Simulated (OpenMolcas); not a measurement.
# Multiconfigurational calculation for Ti³⁺

- system: Ti³⁺, among 6 point charges of −1 e at 1.94 Å, octahedron (Oh), whose field is part of the energies.
- method: state-averaged SS-CASPT2, IPEA shift 0.25, imaginary shift 0.1 hartree, closed shells 3s 3p correlated, active space 1 electron in the shell 3d, basis ANO-RCC-VDZP, DKH2 scalar Hamiltonian, spin-orbit coupling by RASSI with atomic mean-field integrals (OpenMolcas)

### The input
```
&GATEWAY
Coord
1

Ti 0.0 0.0 0.0
Basis=ANO-RCC-VDZP
Group=XYZ
NoMove
AngMom=0.0 0.0 0.0
AMFI
XField
3 Angstrom 0
1.940000 0.000000 0.000000 -1.000000
0.000000 1.940000 0.000000 -1.000000
0.000000 0.000000 1.940000 -1.000000
&SEWARD
&RASSCF
FileOrb=start.orb
Symmetry=1
Spin=2
nActEl=1 0 0
Inactive=3 6
Ras2=5 0
CIRoot=5 5 1
SDav=5
CIMx=300
Iter=120 100
PrWF=0.3
OrbListing=Nothing
MaxOrb=0
>>> COPY $Project.JobIph JOB001
&RASSI
NrOfJobIphs=1 5
1 2 3 4 5
IphNames
JOB001
EJob
SpinOrbit
DIPRint=1.0
SOCoupling=1000.0
Subsets=2
Property=9
'ANGMOM' 1 'ANGMOM' 2 'ANGMOM' 3 'MLTPL  1' 1 'MLTPL  1' 2 'MLTPL  1' 3
'AMFI' 1 'AMFI' 2 'AMFI' 3
SOProperty=3
'ANGMOM' 1 'ANGMOM' 2 'ANGMOM' 3
>>> COPY JOB001 $Project.JobIph
&CASPT2
Multistate=5 1 2 3 4 5
NoMult
Frozen=2 3
IPEA=0.25
Imaginary=0.1
MaxIter=60
WThr=0.0 0.3 0.05
PrWF=0.5
NoMix
```

The file start.orb holds starting orbitals from an earlier step. A driver script formed the levels outside the program, from RASSI's spin-orbit matrix and the CASPT2 energies (for multi-state variants, the effective Hamiltonian), averaged over the components of each term or state. The log and the time are those of the CASPT2 step.

Hardware: 1 thread of Arm Neoverse V1, 24 GiB of memory available, shared host.

Launched with:
```bash
OMP_NUM_THREADS=1 MOLCAS_MEM=1689 MOLCAS_PROJECT=a pymolcas a.inp > a.log  # once for each step of the input, in one work folder
```

### Log (extracts)
```
--- CASPT2 ---
Orbital specifications:
      -----------------------

      Symmetry species                           1   2
                                                ag  au
      Frozen orbitals                            2   3
      Inactive orbitals                          1   3
      Active orbitals                            5   0
      Secondary orbitals                         7  13
      Deleted orbitals                           0   0
      Number of basis functions                 15  19
Type of calculation                        SS-CASPT2
      Fock operator                              state-specific
      IPEA shift                                 0.25
      Real shift                                 0.00
      Imaginary shift                            0.10
      The input orbitals will be transformed to quasi-canonical
Reference energy:        -855.9996176683
      E2 (Non-variational):      -0.2086621053
      Shift correction:          -0.0000860447
      E2 (Variational):          -0.2087481500
      Total energy:            -856.2083658183
      Residual norm:              0.0000008523
      Reference weight:           0.96077
      Contributions to the CASPT2 correlation energy
      Active & Virtual Only:          0.0000000000
      One Inactive Excited:          -0.0398750632
      Two Inactive Excited:          -0.1687870421
Reference energy:        -855.9996176683
      E2 (Non-variational):      -0.2086622204
      Shift correction:          -0.0000860453
      E2 (Variational):          -0.2087482657
      Total energy:            -856.2083659340
      Residual norm:              0.0000008412
      Reference weight:           0.96077
      Contributions to the CASPT2 correlation energy
      Active & Virtual Only:          0.0000000000
      One Inactive Excited:          -0.0398755421
      Two Inactive Excited:          -0.1687866783
::    CASPT2 Root  1     Total energy:   -856.20836582
::    CASPT2 Root  2     Total energy:   -856.20836593
::    CASPT2 Root  3     Total energy:   -856.20836593
::    CASPT2 Root  4     Total energy:   -856.18789968
::    CASPT2 Root  5     Total energy:   -856.18797933
```

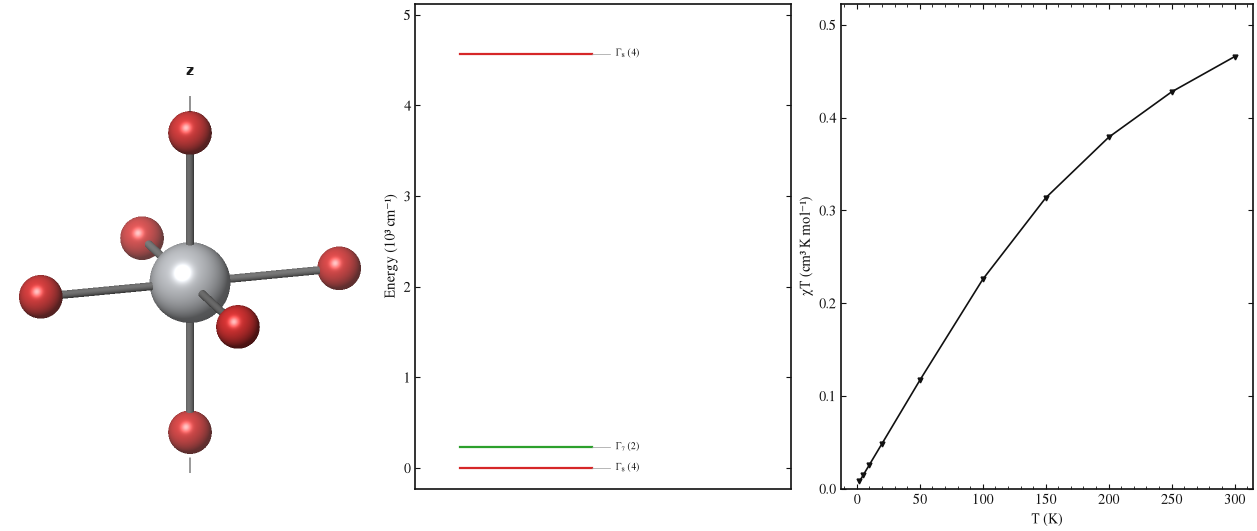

Ti³⁺ (3d) among 6 point charges of −1 e at 1.94 Å, arranged as: octahedron (Oh), with its levels and susceptibility. Labels give the representation in O, Td, D4 or D3 as the site allows (double group for half-integer spin) where it could be assigned and, in brackets, the degeneracy; spin-free states, where drawn, share the zero of the spin-orbit levels. Powder susceptibility by Van Vleck's formula. The ground level is Γ₈, 4-fold degenerate, 100 % from states of spin multiplicity 2. The next level lies at 229 cm⁻¹ (Γ₇). χT is 0.00774 cm³ K mol⁻¹ at 2 K and 0.466 at 300 K, an effective moment of 1.93 μB.

### Key numbers

| quantity | value |
| --- | --- |
| outcome | converged |
| energy of the lowest spin-free term | −856.20837 hartree |
| energy of the lowest spin-orbit level | −856.20874 hartree |
| CASPT2 correlation energy | −0.2087 hartree |
| largest spread among components of a term | 17.5 cm⁻¹ |
| lowest reference weight | 0.961 |

### Remarks

To bear in mind: point charges lack covalency, field too small at true ligand charges.

Timing: the OpenMolcas run behind this took 0.47 s of wall time on one thread of Arm Neoverse V1. The machine was shared, so the time is rough.
